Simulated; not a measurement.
**Energy of HfS along a strain of the cell**

System: HfS (P-6m2, 2 atoms in the cell).
Method: DFT PBEsol, scalar-relativistic, plane waves, PAW, PAW set soft_1, no spin polarisation.

The 5 runs differ only in the geometry, by a strain of the cell at fixed fractional positions. Against run 3, the strain is εzz = η. The structure derives from a Materials Project entry.

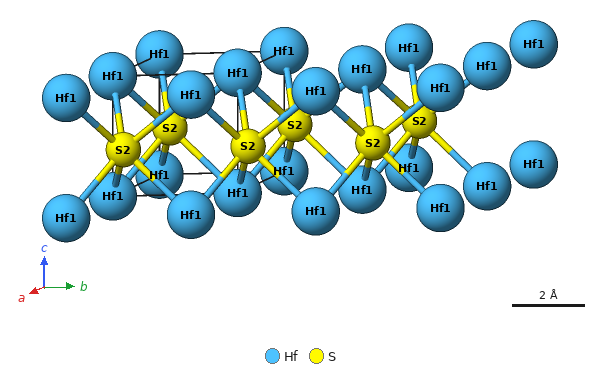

Figure 1. The structure of run 3 (ball-and-stick view of the cell of the calculation, repeated 2 × 3 × 1, seen slightly off an axis; atoms are numbered from 1 in the order of the input).

**Input of run 3**
```yaml
crystal:
  lattice:
    - [3.5141, 0.0, 0.0]
    - [-1.75705, 3.0432998714, 0.0]
    - [0.0, 0.0, 3.4091084925]
  atoms:
    - { symbol: Hf, position: [0.0, 0.0, 0.0] }
    - { symbol: S, position: [0.6666666667, 0.3333333333, 0.5] }
basis:
  ecutwfc: 420
kpoints:
  mp_grid: { grid: [15, 15, 14] }
hamiltonian:
  xc: pbesol
  pseudopotentials: { kind: paw, paw: { folder: soft_1 } }
scf:
  occupations: { method: gaussian, width: 0.15 }
output:
  forces: true
  stress: true
  eigenvalues: true
```

Command:
```bash
dft run input.yaml --threads 1 --pin off --max-ram 2048MiB --backend cpu --events-out ev --progress --plain --runs-dir out
```

Run 4 differs from it as follows:
```diff
-    - [0.0, 0.0, 3.4091084925]
+    - [0.0, 0.0, 3.6818]
```

**Results, with one run withheld**

```tsv
run	strain parameter η (%)	free energy per atom, from the lowest run given (meV)	pressure (GPa)
1	−7.9994	44.27	1.95
2	−4.0013	0.00	−5.93
3	0.0000	15.62	−11.86
4	7.9989	?	?
5	12.0000	282.53	−21.49
```

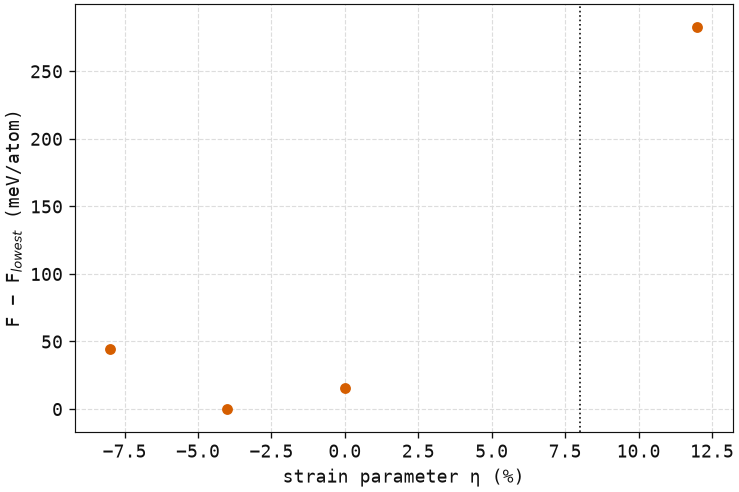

Figure 2. Free energy per atom of the runs given; the dotted line marks run 4.

What should run 4 give?

A quadratic polynomial in the coordinate, fitted to the 4 runs given, misses them by at most 5.78 meV per atom. With x = η + 0.0002, it reads F = 11.768 + 6.7729 x + 1.3185 x² (meV per atom). At run 4 it gives 150.31 meV per atom, and the run itself gives 167.05. The fit has its minimum at η = −2.5686 %. So low a polynomial doesn't follow these energies more closely.

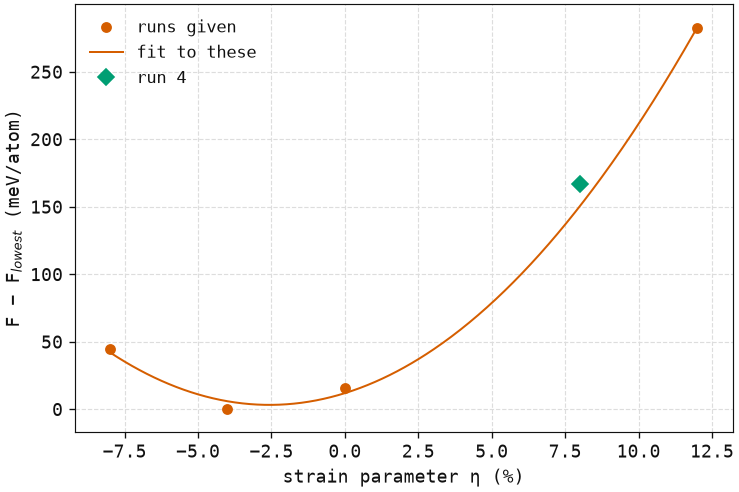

Figure 3. The fit and the withheld run.

**Output, shortened to warnings, some set-up lines, iterations and results (run 4)**
```
Warning: [file] the record states the generating functional pbe (its physics header spells it `PBE`), which answers neither for hamiltonian.xc's functional nor for the pbesol family's — results may be inconsistent (PPs are generated against a specific XC)
Warning: [file] the record states the generating functional pbe (its physics header spells it `PBE`), which answers neither for hamiltonian.xc's functional nor for the pbesol family's — results may be inconsistent (PPs are generated against a specific XC)
Basis set: ecut = 420 eV, 775 PW (Γ), exchange–correlation on 48×48×50 points (8 copies of the dense FFT grid, shifted against one another)
Symmetry: 12 space group operations
k-points: 216 of 3150 (time reversal used)
Initial density: superposition of atomic densities (chi_scale 0.1, normalization cell, long waves kept (reshape's long-wave potential 0.00 eV rms))
[...]
SCF iter   1: F=—  HF=-16486.943863 eV  |F-HF|=—  |Δ(HF+E_count)|=         —  Δρ=4.76e-2  dr2=1.41e0  ethr=3.10e-3  ⟨swp⟩=5.8  Hψ=19502  notcnv=0
SCF iter   2: F=—  HF=-16486.756411 eV  |F-HF|=—  |Δ(HF+E_count)|=   1.87e-1  Δρ=3.09e-2  dr2=7.04e-1  ethr=3.10e-3  ⟨swp⟩=1.5  Hψ=6210  notcnv=0
SCF iter   3: F=—  HF=-16486.569054 eV  |F-HF|=—  |Δ(HF+E_count)|=   1.87e-1  Δρ=6.01e-3  dr2=1.81e-2  ethr=2.20e-3  ⟨swp⟩=2.5  Hψ=7248  notcnv=0
SCF iter   4: F=—  HF=-16486.550619 eV  |F-HF|=—  |Δ(HF+E_count)|=   1.84e-2  Δρ=3.87e-3  dr2=2.68e-3  ethr=5.66e-5  ⟨swp⟩=2.0  Hψ=9602  notcnv=0
SCF iter   5: F=—  HF=-16486.550181 eV  |F-HF|=—  |Δ(HF+E_count)|=   4.39e-4  Δρ=4.00e-4  dr2=5.00e-5  ethr=8.38e-6  ⟨swp⟩=2.1  Hψ=6879  notcnv=0
SCF iter   6: F=—  HF=-16486.550161 eV  |F-HF|=—  |Δ(HF+E_count)|=   2.00e-5  Δρ=7.80e-5  dr2=1.24e-6  ethr=1.56e-7  ⟨swp⟩=2.0  Hψ=7221  notcnv=0
SCF iter   7: F=—  HF=-16486.550160 eV  |F-HF|=—  |Δ(HF+E_count)|=   5.36e-7  Δρ=1.47e-5  dr2=3.04e-8  ethr=3.13e-10  ⟨swp⟩=7.8  Hψ=25276  notcnv=0
SCF iter   8: F=-16486.550160 eV  HF=-16486.550160 eV  |F-HF|=3.13e-10  |Δ(HF+E_count)|=   1.49e-8  Δρ=1.84e-6  dr2=7.61e-10  ethr=9.49e-11  ⟨swp⟩=4.8  Hψ=16589  notcnv=0
SCF 1 converged in 8 iterations: F = -16486.550160 eV  dr2 = 7.61e-10
SCF converged after 8 iterations
Free energy (F): -16486.550160 eV
Harris-Foulkes:  -16486.550160 eV  (|F-HF|=3.13e-10)
Internal energy: -16486.548453 eV  (E = F + TS)
E sigma→0 (E₀):  -16486.549307 eV
Entropy (-TS):   -0.001707 eV (-0.854 meV/atom)
Fermi energy:    14.774685 eV
--- Per-component energies (eV) ---
  E_band       = -90.667099
  E_kinetic    = 508.547095
  E_local      = -7310.047869  (includes V_loc(G=0)·N_el)
  E_nonlocal   = 99.317869
  E_hartree    = 3506.512599
  E_xc         = -350.747803
  E_vxc        = -334.989753  (∫ρ·V_xc dr)
  E_paw        = -8166.283021  (= ΣΔE_a)
  E_vpaw       = -66.520467  (= ΣTr[D̂ρ^β])
  E_aug_tail   = 0.000102  (compensation charges beyond the density's cutoff)
  E_ewald      = -4775.160429
  E_core_change = 1.313006  (= ΣΔE_core)
  E_smearing   = -0.001707  (= −TS)
  E_closure    = 0.000000  (closes the sum)
  Σ components = -16486.550160   (vs F -16486.550160, Δ=0.00e0)
--- Forces (eV/Å), atoms counted from 1 ---
  atom   1  Hf    -0.00000000     0.00000000     0.00000000
  atom   2  S     -0.00000000     0.00000000     0.00000000
  max |Σ_I F_I| component: 1.11e-16 eV/Å
--- Stress (GPa, compression-positive) ---
      -17.493089       0.000000       0.000000
       -0.000000     -17.493089       0.000000
        0.000000       0.000000     -22.993122
  P = ⅓ Tr σ = -19.3264 GPa (-193.264 kbar)
```

Warnings of the run: the PAW datasets were made with another functional. Spin–orbit coupling is left out, which matters for Hf.

Run times: 5 timed runs behind this (PBEsol single point; inputs of 2 atoms) needed 14 to 16 s of wall time each (median 15 s), on one thread of Arm Neoverse V2. The hosts were shared, so the times are rough. The program was a development build.
